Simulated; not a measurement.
# Ga$_{15}$PbO$_{24}$ (charge −1): geometry relaxation (part 1 of 3)

System: Ga$_{15}$PbO$_{24}$ (defect cell, 40 atoms in the cell, total charge −1).
Method: DFT PBE, scalar-relativistic, plane waves, PAW, no spin polarisation.

The structure derives from a Materials Project entry. It belongs to a series of runs on one base structure; here: Pb_Ga, charge -1, atoms relaxed at the host's cell.

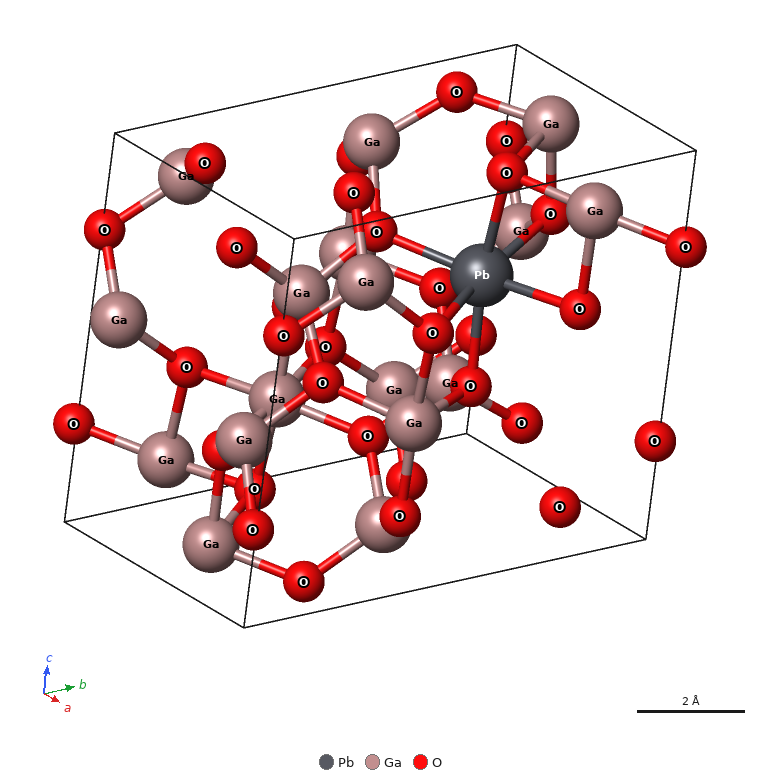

*The starting structure (ball-and-stick view of the cell of the calculation, seen slightly off an axis).*

Input file
```yaml
crystal:
  lattice:
    - [-4.8290928629, -1.5416333702, -5.7151521777]
    - [-6.2270640114, 4.6249001107, -0.0062293263]
    - [1.3979711485, 6.166533481, -5.7089228515]
  atoms:
    - { symbol: Pb, position: [0.6358536502, 0.6723309062, 0.6542358362] }
    - { symbol: Ga, position: [0.9096648008, 0.4114663548, 0.4077136124] }
    - { symbol: Ga, position: [0.1531963475, 0.1633284449, 0.164613886] }
    - { symbol: Ga, position: [0.3953053722, 0.9183725022, 0.9220934966] }
    - { symbol: Ga, position: [0.6015254193, 0.085482148, 0.0868017774] }
    - { symbol: Ga, position: [0.8480841329, 0.8348747691, 0.841244048] }
    - { symbol: Ga, position: [0.1054890756, 0.5837741343, 0.5865797192] }
    - { symbol: Ga, position: [0.3506758362, 0.3304984948, 0.3366774838] }
    - { symbol: Ga, position: [0.4627613543, 0.7128659495, 0.3212573336] }
    - { symbol: Ga, position: [0.7168541755, 0.4636309491, 0.0829194123] }
    - { symbol: Ga, position: [0.9688633174, 0.2130835041, 0.8317052482] }
    - { symbol: Ga, position: [0.2017221784, 0.9725505648, 0.5807791205] }
    - { symbol: Ga, position: [0.7910070678, 0.0417176111, 0.4157305221] }
    - { symbol: Ga, position: [0.0349562876, 0.7836768679, 0.1716396514] }
    - { symbol: Ga, position: [0.2699975391, 0.5271772127, 0.9309902455] }
    - { symbol: Ga, position: [0.5307263687, 0.2687231451, 0.6718975132] }
    - { symbol: O, position: [0.4807622593, 0.4660125724, 0.7717712313] }
    - { symbol: O, position: [0.7470604242, 0.2471771357, 0.5058182675] }
    - { symbol: O, position: [0.0073168828, 0.9883860777, 0.2570054385] }
    - { symbol: O, position: [0.2472223451, 0.7403987722, 0.0041196492] }
    - { symbol: O, position: [0.7505267597, 0.2618818869, 0.9917415264] }
    - { symbol: O, position: [0.9931325858, 0.0094166216, 0.7475125874] }
    - { symbol: O, position: [0.2669501359, 0.7521352734, 0.5021880321] }
    - { symbol: O, position: [0.4966906762, 0.5045807922, 0.2403604721] }
    - { symbol: O, position: [0.4090752033, 0.9369516801, 0.1526145387] }
    - { symbol: O, position: [0.6564727619, 0.6933177103, 0.9192182923] }
    - { symbol: O, position: [0.9331151135, 0.4206195902, 0.6437053681] }
    - { symbol: O, position: [0.1603710237, 0.183640874, 0.3993347912] }
    - { symbol: O, position: [0.8601694045, 0.8250731569, 0.5930649411] }
    - { symbol: O, position: [0.0924037981, 0.5651854282, 0.3468746387] }
    - { symbol: O, position: [0.3384197944, 0.3098396789, 0.1055383284] }
    - { symbol: O, position: [0.5894045952, 0.0594867422, 0.8525401609] }
    - { symbol: O, position: [0.0633351741, 0.5968440284, 0.8222187481] }
    - { symbol: O, position: [0.3240974487, 0.3524259318, 0.5619151788] }
    - { symbol: O, position: [0.5768541715, 0.0961312641, 0.3197984274] }
    - { symbol: O, position: [0.8248922941, 0.8564746454, 0.0679777114] }
    - { symbol: O, position: [0.1769711858, 0.1543926763, 0.9350110836] }
    - { symbol: O, position: [0.3997466492, 0.9471014955, 0.6849462285] }
    - { symbol: O, position: [0.6953792483, 0.6522334592, 0.389538337] }
    - { symbol: O, position: [0.9329471414, 0.3967389476, 0.178307115] }
  host:
    lattice:
      - [6.2270640114, -1.5416333702, 0.0062293263]
      - [6.2270640114, 1.5416333702, 0.0062293263]
      - [-1.3979711485, 0.0, 5.7089228515]
    atoms:
      - { symbol: Ga, position: [0.3414968573, 0.3414968573, 0.6858235543] }
      - { symbol: Ga, position: [0.6585031427, 0.6585031427, 0.3141764457] }
      - { symbol: Ga, position: [0.9100739588, 0.9100739588, 0.205272259] }
      - { symbol: Ga, position: [0.0899260412, 0.0899260412, 0.794727741] }
      - { symbol: O, position: [0.5039749256, 0.5039749256, 0.743311173] }
      - { symbol: O, position: [0.4960250744, 0.4960250744, 0.256688827] }
      - { symbol: O, position: [0.8263039782, 0.8263039782, 0.4356635088] }
      - { symbol: O, position: [0.1736960218, 0.1736960218, 0.5643364912] }
      - { symbol: O, position: [0.1635085074, 0.1635085074, 0.1092008536] }
      - { symbol: O, position: [0.8364914926, 0.8364914926, 0.8907991464] }
total_charge: -1
basis:
  ecutwfc: 420
  xc_grid: 2
kpoints:
  mp_grid: { grid: [2, 2, 2], shift: [0.5, 0.5, 0.5] }
hamiltonian:
  xc: pbe
scf:
  occupations: { method: gaussian, width: 0.02 }
output:
  forces: true
  stress: false
  eigenvalues: true
  charged_corrections:
    defect_position: [0.65096558, 0.66604071, 0.66321087]
    epsilon:
      - [11.4967, 0.0, -0.5625]
      - [0.0, 11.6406, 0.0]
      - [-0.5625, 0.0, 13.7955]
  write_density: true
  write_potential: true
  elf: true
  volumetric_format: npy
relax:
  adjacent_minimum: "off"
  f_tol: 0.03
  max_steps: 40
```

Hardware: 8 threads of Arm Neoverse V2, 24 GiB of memory available, shared host.

Run as:
```bash
dft run input.yaml --threads 8 --pin off --max-ram 16384MiB --backend cpu --events-out ev --progress --plain --runs-dir out
```

Output
```
Engine: dft, aarch64-unknown-linux-gnu
Pseudopotentials: kind: paw
Pseudopotential: Pb, paw, valence charge 14, recommended cutoff 420 eV (normal), Pb.paw
Pseudopotential: Ga, paw, valence charge 13, recommended cutoff 420 eV (normal), Ga.paw
Pseudopotential: O, paw, valence charge 6, recommended cutoff 420 eV (normal), O.paw
Functional definition: PBE
  parameter kappa = 0.804
  parameter beta = 0.06672455060314922
  exchange = pbe_x(kappa = kappa, mu = beta*pi^2/3)
  correlation = pbe_c(beta = beta)
Crystal: 40 atoms, lattice volume = 438.546 Å³
Basis set: ecut = 420 eV, 8573 PW (Γ), exchange–correlation on 108×108×120 points (8 copies of the dense FFT grid, shifted against one another)
Bands: 217, of which v1, the nominal top of the filled ones, is band 177 counted from 1 (176 counted from 0)
Symmetry: 1 space group operations
Space group: P1 (ITA 1), of the structure as read, at distance tolerance 7.6e-5 Å
k-points: 4 of 8 (time reversal used)
Non-local potential: Pb, projectors of the file, l = 0: 2, l = 1: 2, l = 2: 2, l = 3: 2
Non-local potential: Ga, projectors of the file, l = 0: 2, l = 1: 2, l = 2: 3, l = 3: 1
Non-local potential: O, projectors of the file, l = 0: 2, l = 1: 2, l = 2: 1
PAW form: soft (Blöchl's): semilocal exchange-correlation on the pseudo side does not see the compensation charge
PAW one-centre angular grid: Pb, 590 points (default); XC on 64 Gauss nodes
PAW one-centre angular grid: Ga, 590 points (default); XC on 64 Gauss nodes
PAW one-centre angular grid: O, 110 points (default); XC on 64 Gauss nodes
Initial density: superposition of atomic densities (neutral atoms scaled as one to the charged cell's electrons: chi_scale 0, normalization atom), corrected by the library's trained network
Initial wavefunctions: pseudopotential atomic-orbital guess
Functional: x = pbe(κ = 0.804, μ = 0.2195149727645171), c = pbe(β = 0.06672455060314922)
SCF iter   1: F=—  HF=-82270.135957 eV  |F-HF|=—  |Δ(HF+E_count)|=         —  Δρ=1.74e-2  dr2=1.60e0  ethr=1.77e-3  ⟨swp⟩=6.0  Hψ=3223  notcnv=0  defer=23
preconditioner: auto → Resta (q_TF=auto, 2.633 Å⁻¹)  ε∞=4.7  [insulator: Δε(μ)=1.448 eV  Ē_g=17.282 eV  σ=0.020 eV  W_gap=1.00  n_scr=130 (ndim 8)  ℏωp=33.4 eV  f_vac=0.016  D(μ)=0.00/eV (n_scr^D=0)  ε∞_Penn≈4.7]
SCF iter   2: F=—  HF=-82269.726536 eV  |F-HF|=—  |Δ(HF+E_count)|=   4.09e-1  Δρ=7.91e-3  dr2=2.86e-1  ethr=4.53e-4  ⟨swp⟩=3.2  Hψ=1642  notcnv=0  defer=141
SCF iter   3: F=—  HF=-82269.634347 eV  |F-HF|=—  |Δ(HF+E_count)|=   9.22e-2  Δρ=3.32e-3  dr2=7.83e-2  ethr=8.09e-5  ⟨swp⟩=3.5  Hψ=1387  notcnv=0  defer=141
SCF iter   4: F=—  HF=-82269.615140 eV  |F-HF|=—  |Δ(HF+E_count)|=   1.92e-2  Δρ=1.04e-3  dr2=4.02e-3  ethr=2.21e-5  ⟨swp⟩=2.5  Hψ=1368  notcnv=0  defer=141
SCF iter   5: F=—  HF=-82269.616308 eV  |F-HF|=—  |Δ(HF+E_count)|=   1.17e-3  Δρ=6.08e-4  dr2=1.34e-3  ethr=1.13e-6  ⟨swp⟩=2.0  Hψ=1627  notcnv=0  defer=141
SCF iter   6: F=—  HF=-82269.616252 eV  |F-HF|=—  |Δ(HF+E_count)|=   5.58e-5  Δρ=1.65e-4  dr2=1.22e-4  ethr=3.80e-7  ⟨swp⟩=2.0  Hψ=1347  notcnv=0  defer=141
SCF iter   7: F=—  HF=-82269.616259 eV  |F-HF|=—  |Δ(HF+E_count)|=   6.35e-6  Δρ=8.18e-5  dr2=2.79e-5  ethr=3.46e-8  ⟨swp⟩=2.0  Hψ=1389  notcnv=0  defer=141
SCF iter   8: F=-82269.616265 eV  HF=-82269.616262 eV  |F-HF|=2.97e-6  |Δ(HF+E_count)|=   3.55e-6  Δρ=2.80e-5  dr2=3.86e-6  ethr=6.36e-9  ⟨swp⟩=19.0  Hψ=9612  notcnv=0
SCF 1 converged in 8 iterations: F = -82269.616265 eV  dr2 = 3.86e-6
  greatest PAW one-centre occupation: 0.998 electrons in one spin orbital (limit 2), on the Ga atom at site 2 (counted from 0), in its partial waves of l = 2
relax step   1: F+E_penalty+E_count = -82269.61626509 eV  Δ(F+E_penalty+E_count) = +0.000e0 eV  max|allowed force component| = 1.404e0 eV/Å  Δτ_max = 0.0000 Å  (8 SCF iters, dr2 threshold 2.25e-5 eV, accepted)
Initial density: handed on by an earlier stage of this run
Initial wavefunctions: those handed on with the density
iter 1 solved again at ethr=2.15e-5 eV; its pass at ethr=3.10e-3 eV (dr2=7.61e-2 eV) is discarded
SCF iter   1: F=—  HF=-82270.050726 eV  |F-HF|=—  |Δ(HF+E_count)|=         —  Δρ=6.78e-3  dr2=7.79e-2  ethr=2.15e-5  ⟨swp⟩=2.0  Hψ=2952  notcnv=0  defer=142
preconditioner: auto → Resta (q_TF=auto, 2.633 Å⁻¹)  ε∞=4.6  [insulator: Δε(μ)=1.458 eV  Ē_g=17.464 eV  σ=0.020 eV  W_gap=1.00  n_scr=130 (ndim 8)  ℏωp=33.4 eV  f_vac=0.013  D(μ)=0.00/eV (n_scr^D=0)  ε∞_Penn≈4.6]
SCF iter   2: F=—  HF=-82270.043729 eV  |F-HF|=—  |Δ(HF+E_count)|=   7.00e-3  Δρ=3.56e-3  dr2=1.95e-2  ethr=2.15e-5  ⟨swp⟩=2.5  Hψ=1379  notcnv=0  defer=142
SCF iter   3: F=—  HF=-82270.044189 eV  |F-HF|=—  |Δ(HF+E_count)|=   4.61e-4  Δρ=1.33e-3  dr2=6.66e-3  ethr=5.52e-6  ⟨swp⟩=2.0  Hψ=1381  notcnv=0  defer=142
SCF iter   4: F=—  HF=-82270.043198 eV  |F-HF|=—  |Δ(HF+E_count)|=   9.92e-4  Δρ=2.82e-4  dr2=3.13e-4  ethr=1.88e-6  ⟨swp⟩=2.0  Hψ=1406  notcnv=0  defer=142
SCF iter   5: F=—  HF=-82270.043241 eV  |F-HF|=—  |Δ(HF+E_count)|=   4.31e-5  Δρ=1.64e-4  dr2=9.42e-5  ethr=2.82e-8  ⟨swp⟩=18.0  Hψ=8502  notcnv=0
SCF iter   6: F=-82270.043226 eV  HF=-82270.043227 eV  |F-HF|=5.28e-7  |Δ(HF+E_count)|=   1.42e-5  Δρ=4.48e-5  dr2=7.72e-6  ethr=2.66e-8  ⟨swp⟩=13.0  Hψ=8476  notcnv=0
SCF 2 converged in 6 iterations: F = -82270.043226 eV  dr2 = 7.72e-6
relax step   2: F+E_penalty+E_count = -82270.04322614 eV  Δ(F+E_penalty+E_count) = -4.270e-1 eV  max|allowed force component| = 5.116e-1 eV/Å  Δτ_max = 0.1277 Å  (6 SCF iters, dr2 threshold 1.00e-4 eV, accepted)
SCF iter   1: F=—  HF=-82270.092742 eV  |F-HF|=—  |Δ(HF+E_count)|=         —  Δρ=1.04e-2  dr2=1.56e-1  ethr=2.95e-4  ⟨swp⟩=5.0  Hψ=2239  notcnv=0  defer=141
preconditioner: auto → Resta (q_TF=auto, 2.633 Å⁻¹)  ε∞=4.6  [insulator: Δε(μ)=1.805 eV  Ē_g=17.467 eV  σ=0.020 eV  W_gap=1.00  n_scr=130 (ndim 8)  ℏωp=33.4 eV  f_vac=0.015  D(μ)=0.00/eV (n_scr^D=0)  ε∞_Penn≈4.6]
SCF iter   2: F=—  HF=-82270.060639 eV  |F-HF|=—  |Δ(HF+E_count)|=   3.21e-2  Δρ=5.15e-3  dr2=4.24e-2  ethr=4.41e-5  ⟨swp⟩=2.5  Hψ=1327  notcnv=0  defer=141
SCF iter   3: F=—  HF=-82270.058118 eV  |F-HF|=—  |Δ(HF+E_count)|=   2.52e-3  Δρ=1.56e-3  dr2=7.82e-3  ethr=1.20e-5  ⟨swp⟩=2.8  Hψ=1371  notcnv=0  defer=141
SCF iter   4: F=—  HF=-82270.057538 eV  |F-HF|=—  |Δ(HF+E_count)|=   5.81e-4  Δρ=3.93e-4  dr2=7.83e-4  ethr=2.21e-6  ⟨swp⟩=2.0  Hψ=1473  notcnv=0  defer=141
SCF iter   5: F=—  HF=-82270.057583 eV  |F-HF|=—  |Δ(HF+E_count)|=   4.59e-5  Δρ=1.92e-4  dr2=1.35e-4  ethr=2.21e-7  ⟨swp⟩=2.0  Hψ=1343  notcnv=0  defer=141
SCF iter   6: F=-82270.057563 eV  HF=-82270.057562 eV  |F-HF|=9.35e-7  |Δ(HF+E_count)|=   2.17e-5  Δρ=5.38e-5  dr2=1.36e-5  ethr=4.62e-9  ⟨swp⟩=17.2  Hψ=8448  notcnv=0
SCF 3 converged in 6 iterations: F = -82270.057563 eV  dr2 = 1.36e-5
relax step   3: F+E_penalty+E_count = -82270.05756260 eV  Δ(F+E_penalty+E_count) = -1.434e-2 eV  max|allowed force component| = 1.004e0 eV/Å  Δτ_max = 0.1503 Å  (6 SCF iters, dr2 threshold 1.64e-5 eV, accepted)
SCF iter   1: F=—  HF=-82270.134491 eV  |F-HF|=—  |Δ(HF+E_count)|=         —  Δρ=4.10e-3  dr2=2.79e-2  ethr=1.24e-4  ⟨swp⟩=5.0  Hψ=2222  notcnv=0  defer=141
preconditioner: auto → Resta (q_TF=auto, 2.633 Å⁻¹)  ε∞=4.7  [insulator: Δε(μ)=1.710 eV  Ē_g=17.458 eV  σ=0.020 eV  W_gap=1.00  n_scr=130 (ndim 8)  ℏωp=33.4 eV  f_vac=0.014  D(μ)=0.00/eV (n_scr^D=0)  ε∞_Penn≈4.7]
SCF iter   2: F=—  HF=-82270.129784 eV  |F-HF|=—  |Δ(HF+E_count)|=   4.71e-3  Δρ=2.05e-3  dr2=8.38e-3  ethr=7.89e-6  ⟨swp⟩=2.0  Hψ=1627  notcnv=0  defer=141
SCF iter   3: F=—  HF=-82270.129394 eV  |F-HF|=—  |Δ(HF+E_count)|=   3.90e-4  Δρ=7.77e-4  dr2=1.97e-3  ethr=2.37e-6  ⟨swp⟩=2.0  Hψ=1358  notcnv=0  defer=141
SCF iter   4: F=—  HF=-82270.129092 eV  |F-HF|=—  |Δ(HF+E_count)|=   3.02e-4  Δρ=1.92e-4  dr2=1.83e-4  ethr=5.56e-7  ⟨swp⟩=2.0  Hψ=1392  notcnv=0  defer=141
SCF iter   5: F=—  HF=-82270.129104 eV  |F-HF|=—  |Δ(HF+E_count)|=   1.27e-5  Δρ=1.05e-4  dr2=3.92e-5  ethr=2.82e-8  ⟨swp⟩=16.2  Hψ=8248  notcnv=0
SCF iter   6: F=-82270.129101 eV  HF=-82270.129100 eV  |F-HF|=4.22e-7  |Δ(HF+E_count)|=   3.88e-6  Δρ=3.06e-5  dr2=3.79e-6  ethr=1.11e-8  ⟨swp⟩=12.2  Hψ=8057  notcnv=0
SCF 4 converged in 6 iterations: F = -82270.129101 eV  dr2 = 3.79e-6
relax step   4: F+E_penalty+E_count = -82270.12910083 eV  Δ(F+E_penalty+E_count) = -7.154e-2 eV  max|allowed force component| = 1.698e-1 eV/Å  Δτ_max = 0.1177 Å  (6 SCF iters, dr2 threshold 1.00e-4 eV, accepted)
SCF iter   1: F=—  HF=-82270.135419 eV  |F-HF|=—  |Δ(HF+E_count)|=         —  Δρ=2.15e-3  dr2=6.73e-3  ethr=9.36e-6  ⟨swp⟩=3.0  Hψ=1828  notcnv=0  defer=141
preconditioner: auto → Resta (q_TF=auto, 2.633 Å⁻¹)  ε∞=4.7  [insulator: Δε(μ)=1.697 eV  Ē_g=17.453 eV  σ=0.020 eV  W_gap=1.00  n_scr=130 (ndim 8)  ℏωp=33.4 eV  f_vac=0.014  D(μ)=0.00/eV (n_scr^D=0)  ε∞_Penn≈4.7]
SCF iter   2: F=—  HF=-82270.134108 eV  |F-HF|=—  |Δ(HF+E_count)|=   1.31e-3  Δρ=1.07e-3  dr2=1.76e-3  ethr=1.90e-6  ⟨swp⟩=2.2  Hψ=1564  notcnv=0  defer=141
SCF iter   3: F=—  HF=-82270.134473 eV  |F-HF|=—  |Δ(HF+E_count)|=   3.66e-4  Δρ=2.95e-4  dr2=3.03e-4  ethr=4.98e-7  ⟨swp⟩=2.0  Hψ=1355  notcnv=0  defer=141
SCF iter   4: F=—  HF=-82270.134430 eV  |F-HF|=—  |Δ(HF+E_count)|=   4.30e-5  Δρ=8.42e-5  dr2=3.23e-5  ethr=8.56e-8  ⟨swp⟩=2.0  Hψ=1368  notcnv=0  defer=141
SCF iter   5: F=—  HF=-82270.134432 eV  |F-HF|=—  |Δ(HF+E_count)|=   1.92e-6  Δρ=3.61e-5  dr2=4.78e-6  ethr=9.11e-9  ⟨swp⟩=2.0  Hψ=1347  notcnv=0  defer=141
SCF iter   6: F=-82270.134431 eV  HF=-82270.134432 eV  |F-HF|=1.49e-7  |Δ(HF+E_count)|=   6.73e-7  Δρ=1.16e-5  dr2=6.09e-7  ethr=5.09e-10  ⟨swp⟩=17.0  Hψ=8661  notcnv=0
SCF 5 converged in 6 iterations: F = -82270.134431 eV  dr2 = 6.09e-7
relax step   5: F+E_penalty+E_count = -82270.13443149 eV  Δ(F+E_penalty+E_count) = -5.331e-3 eV  max|allowed force component| = 3.281e-2 eV/Å  Δτ_max = 0.0203 Å  (6 SCF iters, dr2 threshold 1.80e-6 eV, accepted)
SCF iter   1: F=—  HF=-82270.134565 eV  |F-HF|=—  |Δ(HF+E_count)|=         —  Δρ=7.13e-4  dr2=7.04e-4  ethr=1.95e-6  ⟨swp⟩=3.0  Hψ=1763  notcnv=0  defer=141
preconditioner: auto → Resta (q_TF=auto, 2.633 Å⁻¹)  ε∞=4.7  [insulator: Δε(μ)=1.701 eV  Ē_g=17.453 eV  σ=0.020 eV  W_gap=1.00  n_scr=130 (ndim 8)  ℏωp=33.4 eV  f_vac=0.014  D(μ)=0.00/eV (n_scr^D=0)  ε∞_Penn≈4.7]
SCF iter   2: F=—  HF=-82270.134444 eV  |F-HF|=—  |Δ(HF+E_count)|=   1.21e-4  Δρ=3.54e-4  dr2=1.73e-4  ethr=1.99e-7  ⟨swp⟩=2.5  Hψ=1579  notcnv=0  defer=141
SCF iter   3: F=—  HF=-82270.134437 eV  |F-HF|=—  |Δ(HF+E_count)|=   6.43e-6  Δρ=9.40e-5  dr2=3.10e-5  ethr=4.88e-8  ⟨swp⟩=2.0  Hψ=1365  notcnv=0  defer=141
SCF iter   4: F=—  HF=-82270.134908 eV  |F-HF|=—  |Δ(HF+E_count)|=   4.70e-4  Δρ=2.66e-5  dr2=2.87e-6  ethr=8.76e-9  ⟨swp⟩=2.0  Hψ=1387  notcnv=0  defer=141
SCF iter   5: F=—  HF=-82270.134908 eV  |F-HF|=—  |Δ(HF+E_count)|=   4.81e-7  Δρ=1.26e-5  dr2=5.73e-7  ethr=8.11e-10  ⟨swp⟩=2.0  Hψ=1381  notcnv=0  defer=141
SCF iter   6: F=-82270.134908 eV  HF=-82270.134908 eV  |F-HF|=4.02e-9  |Δ(HF+E_count)|=   9.94e-8  Δρ=3.31e-6  dr2=4.60e-8  ethr=2.82e-11  ⟨swp⟩=12.2  Hψ=6910  notcnv=0
SCF 6 converged in 6 iterations: F = -82270.134908 eV  dr2 = 4.60e-8
relax step   6: F+E_penalty+E_count = -82270.13490806 eV  Δ(F+E_penalty+E_count) = -4.766e-4 eV  max|allowed force component| = 6.141e-3 eV/Å  Δτ_max = 0.0083 Å  (6 SCF iters, accepted)
```

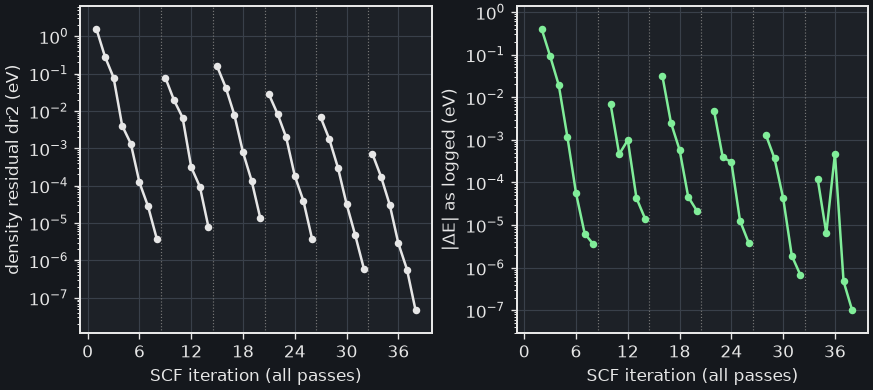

*Convergence of the self-consistent field: density residual dr2 and size of the energy change against the SCF iteration. The dotted lines part the SCF passes of the relaxation: geometry steps, rejected trials and re-solves on a re-selected basis.*

The 6 passes take 6 to 8 iterations each, 38 in all.

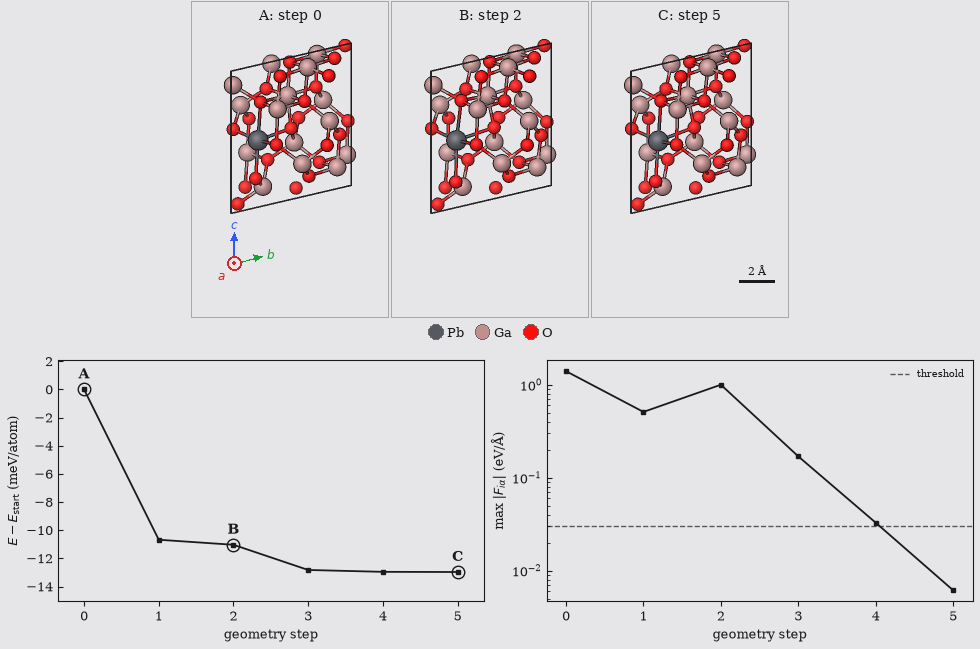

*Frames of the relaxation (ball-and-stick view of the cell of the calculation (origin shifted), along the a axis) above the curves, on which the letters mark them (the first geometry is step 0 here and step 1 in the log).*

The PBE relaxation behind this (40 atoms in its input) took 67 s (wall time) on 8 threads of Arm Neoverse V2. The machine was shared, and the program was a development build.
